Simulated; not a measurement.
# ZrCrMo: single-point calculation

The run: single-point calculation of ZrCrMo (Cm, 6 atoms in the cell). Method and program: DFT PBE, scalar-relativistic, plane waves, PAW, no spin polarisation.

The structure derives from a Materials Project entry. Figures and captions count atoms from 1; the log counts them from 0 in places.

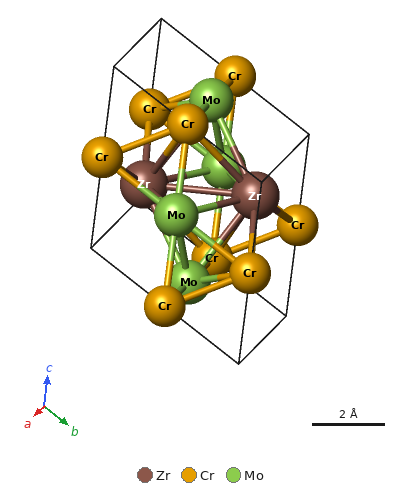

Figure 1. The structure (ball-and-stick view of the cell of the calculation, seen slightly off an axis). An atom can appear more than once, as a periodic image. Near neighbours in the periodic cell (some may lie outside the picture): Zr has 6 Cr at 3.02 to 3.19 Å, 6 Mo at 3.01 to 3.12 Å and 4 Zr at 3.13 to 3.30 Å; Cr has 2 Cr at 2.59 Å, 4 Mo at 2.62 Å and 6 Zr at 3.02 to 3.19 Å; Mo has 4 Cr at 2.62 Å, 2 Mo at 2.66 Å and 6 Zr at 3.01 to 3.12 Å.

Input file:
```yaml
crystal:
  lattice:
    - [-2.593329, 2.656947, 3.685116]
    - [2.593329, -2.656947, 3.685116]
    - [2.593329, 2.656947, -3.685116]
  atoms:
    - { symbol: Zr, position: [0.3918285914, 0.12301, 0.2688185914] }
    - { symbol: Zr, position: [0.62699, 0.87699, 0.75] }
    - { symbol: Cr, position: [0.0, 0.5, 0.0] }
    - { symbol: Cr, position: [0.0, 0.0, 0.5] }
    - { symbol: Mo, position: [0.5, 0.5, 0.0] }
    - { symbol: Mo, position: [0.0, 0.5, 0.5] }
basis:
  ecutwfc: 420
  fft_grid_basis: typed
kpoints:
  mp_grid: { grid: [10, 10, 10] }
hamiltonian:
  xc: pbe
  pseudopotentials: { kind: paw }
scf:
  occupations: { method: gaussian, width: 0.05 }
output:
  forces: true
  stress: true
  eigenvalues: true
  bader: true
  write_density: true
  volumetric_format: npy
```

Launch command:
```bash
dft run input.yaml --threads 2 --pin off --max-ram 4096MiB --backend cpu --events-out ev --progress --plain --runs-dir out
```

Log:
```
Engine: dft, aarch64-unknown-linux-gnu
Pseudopotentials: kind: paw
Pseudopotential: Zr, paw, valence charge 12, recommended cutoff 420 eV (normal), Zr.paw
Pseudopotential: Cr, paw, valence charge 14, recommended cutoff 420 eV (normal), Cr.paw
Pseudopotential: Mo, paw, valence charge 14, recommended cutoff 420 eV (normal), Mo.paw
Functional definition: PBE
  parameter kappa = 0.804
  parameter beta = 0.06672455060314922
  exchange = pbe_x(kappa = kappa, mu = beta*pi^2/3)
  correlation = pbe_c(beta = beta)
Crystal: 6 atoms, lattice volume = 101.567 Å³
Basis set: ecut = 420 eV, 1989 PW (Γ), exchange–correlation on 72×72×72 points (8 copies of the dense FFT grid, shifted against one another)
Bands: 48, of which v1, the nominal top of the filled ones, is band 40 counted from 1 (39 counted from 0)
Symmetry: 2 space group operations
Space group: Cm (ITA 8), of the structure as read, at distance tolerance 4.7e-5 Å
k-points: 282 of 1000 (time reversal used)
Non-local potential: Zr, projectors of the file, l = 0: 3, l = 1: 2, l = 2: 2, l = 3: 2
Non-local potential: Cr, projectors of the file, l = 0: 3, l = 1: 2, l = 2: 3, l = 3: 1
Non-local potential: Mo, projectors of the file, l = 0: 3, l = 1: 2, l = 2: 2, l = 3: 1
PAW form: soft (Blöchl's): semilocal exchange-correlation on the pseudo side does not see the compensation charge
PAW one-centre angular grid: Zr, 590 points (default); XC on 64 Gauss nodes
PAW one-centre angular grid: Cr, 590 points (default); XC on 64 Gauss nodes
PAW one-centre angular grid: Mo, 590 points (default); XC on 64 Gauss nodes
Initial density: superposition of atomic densities (neutral atoms: chi_scale 0, normalization atom), corrected by the library's trained network
Initial wavefunctions: pseudopotential atomic-orbital guess
Functional: x = pbe(κ = 0.804, μ = 0.2195149727645171), c = pbe(β = 0.06672455060314922)
SCF iter   1: F=—  HF=-25035.583673 eV  |F-HF|=—  |Δ(HF+E_count)|=         —  Δρ=3.27e-3  dr2=1.12e-2  ethr=1.77e-3  ⟨swp⟩=5.2  Hψ=45410  notcnv=0
preconditioner: auto → Kerker (q_TF=auto, 2.622 Å⁻¹)  [metal: Δε(μ)=0.009 eV  Ē_g=3.159 eV  σ=0.050 eV  W_gap=0.10  n_scr=26 (ndim 8)  ℏωp=20.8 eV  f_vac=0.000  D(μ)=3.92/eV (n_scr^D=26)]
SCF iter   2: F=—  HF=-25035.584514 eV  |F-HF|=—  |Δ(HF+E_count)|=   8.41e-4  Δρ=1.94e-3  dr2=3.28e-3  ethr=1.40e-5  ⟨swp⟩=1.4  Hψ=17107  notcnv=0
SCF iter   3: F=—  HF=-25035.584130 eV  |F-HF|=—  |Δ(HF+E_count)|=   3.84e-4  Δρ=8.00e-4  dr2=7.60e-4  ethr=4.09e-6  ⟨swp⟩=2.0  Hψ=17464  notcnv=0
SCF iter   4: F=—  HF=-25035.584082 eV  |F-HF|=—  |Δ(HF+E_count)|=   4.81e-5  Δρ=2.68e-4  dr2=6.80e-5  ethr=9.50e-7  ⟨swp⟩=1.8  Hψ=13500  notcnv=0
SCF iter   5: F=—  HF=-25035.584074 eV  |F-HF|=—  |Δ(HF+E_count)|=   8.40e-6  Δρ=4.42e-5  dr2=1.78e-6  ethr=8.50e-8  ⟨swp⟩=1.9  Hψ=14679  notcnv=0
SCF iter   6: F=—  HF=-25035.584074 eV  |F-HF|=—  |Δ(HF+E_count)|=   7.43e-9  Δρ=1.07e-5  dr2=1.38e-7  ethr=2.22e-9  ⟨swp⟩=2.1  Hψ=16604  notcnv=0
SCF iter   7: F=-25035.584074 eV  HF=-25035.584074 eV  |F-HF|=1.07e-8  |Δ(HF+E_count)|=  2.47e-10  Δρ=3.49e-6  dr2=1.18e-8  ethr=1.25e-10  ⟨swp⟩=7.0  Hψ=42703  notcnv=0
SCF 1 converged in 7 iterations: F = -25035.584074 eV  dr2 = 1.18e-8
  greatest PAW one-centre occupation: 1.000 electrons in one spin orbital (limit 2), on the Cr atom at site 3 (counted from 0), in its partial waves of l = 0
```

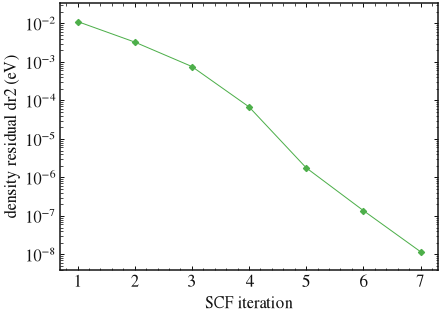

Figure 2. Convergence of the self-consistent field: density residual dr2 against the SCF iteration. The residual falls at every step.

```
SCF converged after 7 iterations
Free energy (F): -25035.584074 eV
Harris-Foulkes:  -25035.584074 eV  (|F-HF|=1.07e-8)
Internal energy: -25035.579107 eV  (E = F + TS)
E sigma→0 (E₀):  -25035.581591 eV
Entropy (-TS):   -0.004966 eV (-0.828 meV/atom)
Fermi energy:    16.882511 eV
--- Per-component energies (eV) ---
  E_band       = -676.328003
  E_kinetic    = 2231.763274
  E_local      = -5992.564991  (includes V_loc(G=0)·N_el)
  E_nonlocal   = 602.137324
  E_hartree    = 2302.651911
  E_xc         = -969.648095
  E_vxc        = -1196.125541  (∫ρ·V_xc dr)
  E_paw        = -14699.807447  (= ΣΔE_a)
  E_vpaw       = -926.848666  (= ΣTr[D̂ρ^β])
  E_aug_tail   = 0.000859  (compensation charges beyond the density's cutoff)
  E_ewald      = -8510.111942
  E_smearing   = -0.004966  (= −TS)
  E_closure    = 0.000000  (closes the sum)
  Σ components = -25035.584074   (vs F -25035.584074, Δ=0.00e0)
--- Forces (eV/Å), atoms counted from 1 ---
  atom   1  Zr     0.00000000    -0.92572705     0.00998383
  atom   2  Zr     0.00000000     0.34343247    -0.02044029
  atom   3  Cr     0.01209525     0.15743434     0.00719372
  atom   4  Cr    -0.01209525     0.15743434     0.00719372
  atom   5  Mo     0.00000000     0.13228190    -0.13447252
  atom   6  Mo     0.00000000     0.13514165     0.13054109
  max |Σ_I F_I| component: 2.36e-6 eV/Å
--- Stress (GPa, compression-positive) ---
       -1.031837       0.000000       0.000000
        0.000000      -1.829525      -0.447894
        0.000000      -0.447894      -1.451701
  P = ⅓ Tr σ = -1.4377 GPa (-14.377 kbar)
--- Band table (eV; the first three rows and the last of 282) ---
  k-point 0: bands = ["-54.5228", "-54.4725", "-43.6147", "-43.4612", "-31.4432", "-31.3486", "-26.0886", "-25.8736", "-25.8493", "-25.8409", "-25.8009", "-25.6661", "-18.2841", "-17.6909", "-17.6886", "-17.5636", "-17.5443", "-17.1009", "-9.6366", "-9.6084", "-9.5494", "-9.3439", "-9.3178", "-9.2811", "10.5407", "12.4936", "13.1422", "13.3609", "14.0333", "14.4653", "14.5968", "14.8046", "15.0429", "15.2728", "16.1583", "16.1975", "16.9050", "17.1864", "17.3457", "17.5064", "17.5671", "17.6611", "17.8359", "17.9810", "18.0265", "18.3395", "18.5260", "19.1975"]
  k-point 1: bands = ["-54.5216", "-54.4738", "-43.6111", "-43.4651", "-31.4411", "-31.3509", "-26.0788", "-25.8715", "-25.8478", "-25.8421", "-25.8018", "-25.6754", "-18.2579", "-17.6890", "-17.6849", "-17.5681", "-17.5488", "-17.1321", "-9.6372", "-9.6046", "-9.5509", "-9.3435", "-9.3209", "-9.2804", "10.6907", "12.5899", "13.1888", "13.4666", "14.0340", "14.3872", "14.6145", "14.7747", "15.0746", "15.3129", "16.1206", "16.2753", "16.7290", "17.0329", "17.1299", "17.4856", "17.5937", "17.6679", "17.8628", "17.9738", "18.1234", "18.3613", "18.5443", "18.8016"]
  k-point 2: bands = ["-54.5180", "-54.4773", "-43.6005", "-43.4762", "-31.4351", "-31.3576", "-26.0508", "-25.8657", "-25.8466", "-25.8429", "-25.8046", "-25.7020", "-18.1812", "-17.6829", "-17.6747", "-17.5808", "-17.5612", "-17.2217", "-9.6421", "-9.5991", "-9.5466", "-9.3589", "-9.3163", "-9.2751", "11.1210", "12.8692", "13.2708", "13.7639", "13.9749", "14.3452", "14.6907", "14.8362", "15.1351", "15.4212", "16.0179", "16.2332", "16.2506", "16.7145", "16.7468", "17.3804", "17.4644", "17.6392", "17.8929", "17.9413", "17.9615", "18.4880", "18.5231", "18.7056"]
  k-point 281: bands = ["-54.5225", "-54.4726", "-43.6166", "-43.4616", "-31.3994", "-31.3948", "-26.0723", "-25.8613", "-25.8409", "-25.8349", "-25.7983", "-25.6658", "-18.3079", "-17.7210", "-17.7097", "-17.5766", "-17.5510", "-17.1027", "-9.6499", "-9.6336", "-9.4653", "-9.4494", "-9.2830", "-9.2577", "12.9297", "13.3414", "13.6279", "14.1090", "14.2334", "14.4854", "15.1440", "15.2328", "15.3479", "15.3601", "15.5934", "15.6233", "15.7509", "16.0592", "16.0988", "16.1799", "16.3941", "16.6058", "17.8054", "17.8702", "17.8906", "18.5749", "18.7838", "18.8961"]
--- Bader charges: 6 sites ---
  site symbol  charge [e]  shift [e]
     0     Zr      1.2017     0.0000
     1     Zr      1.2047     0.0000
     2     Cr     -0.3209     0.0028
     3     Cr     -0.3208     0.0028
     4     Mo     -0.8919     0.0028
     5     Mo     -0.8728     0.0028
  estimated error of the sums over rays = 9.2e-4 e
```

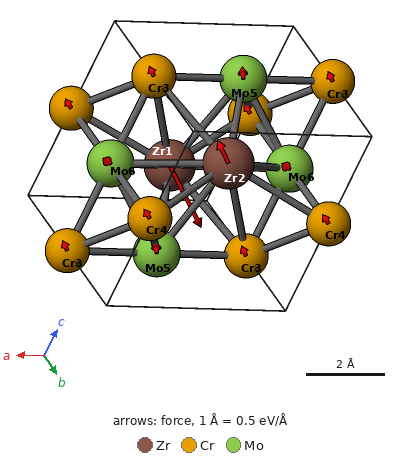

Figure 3. Forces on the atoms as red arrows (ball-and-stick view of the cell of the calculation, seen at an oblique angle; atoms are numbered from 1 in the order of the input). The largest act on Zr1 (0.93 eV/Å); Zr2 (0.34 eV/Å). The geometry is not a stationary point of this energy.

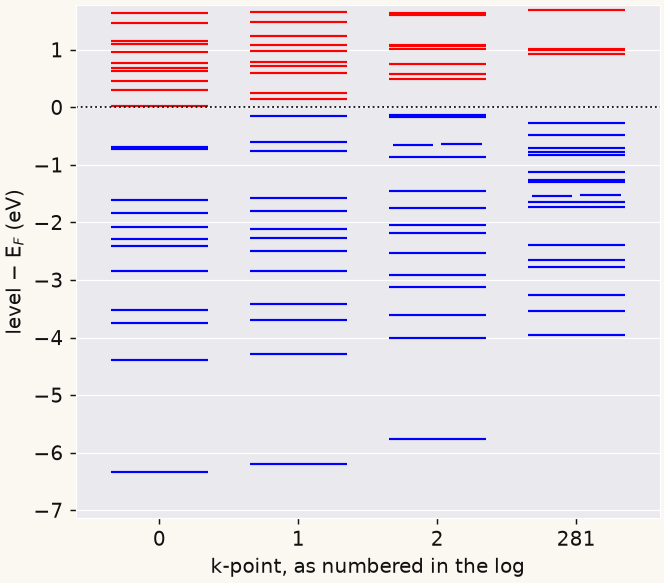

Figure 4. Kohn–Sham levels near the Fermi level (dotted) at the few k-points that the log prints; levels within 0.02 eV of each other stand side by side. The system is metallic on the full mesh.

Key numbers:

- outcome: converged
- space group (tolerance 0.01 Å): Cm (8)
- electrons treated: 80
- free energy: −25035.5841 eV
- Fermi energy: 16.883 eV
- gap on the k-point mesh: none (metallic)
- pressure: −1.44 GPa
- largest force (length of the vector): 0.926 eV/Å
- hardware: 2 threads of Arm Neoverse N1, 98 GiB of memory available, shared host
- wall time: 2.5 min (CPU time 5.1 min)
- peak memory: 1.1 GiB

Notes:

The run has no spin polarisation, so a magnetic state may lie lower.
